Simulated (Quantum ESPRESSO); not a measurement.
# Which axis? Three views of CaMg₂Bi₂

CaMg₂Bi₂ (space group P3̄m1, No. 164); a = 4.733 Å and c = 7.602 Å. The picture shows the structure after relaxing cell and atoms with PBEsol in Quantum ESPRESSO.

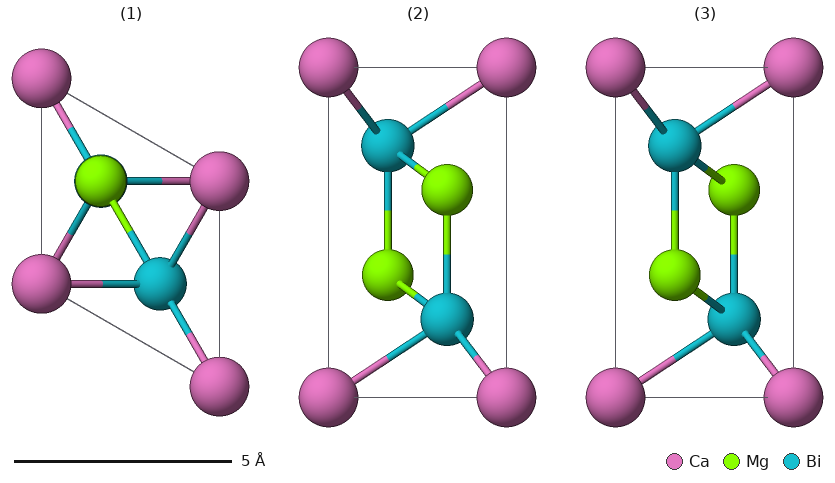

## Exercises

1. Which panel looks down c?

## Answers

1. Panel (1). Down c the outline of a hexagonal cell is a rhombus with angles of 60° and 120°, 4.73 Å on a side. The other two show rectangles of 4.10 by 7.60 Å, since a and b make an angle of 120° and so one of them is seen foreshortened.

Atoms that lie behind one another merge in such a view: the 12 balls drawn show at 8 places down a, 8 places down b and 6 places down c.

Run time: 13 min on 4 MPI ranks of Arm Neoverse V2, shared host (Quantum ESPRESSO's pw.x, cell relaxation, PBEsol, CaMg2Bi2, 5 atoms, k-mesh 9×9×4, cutoff 1142.9 eV).

[This study's Quantum ESPRESSO runs used version 7.5.]
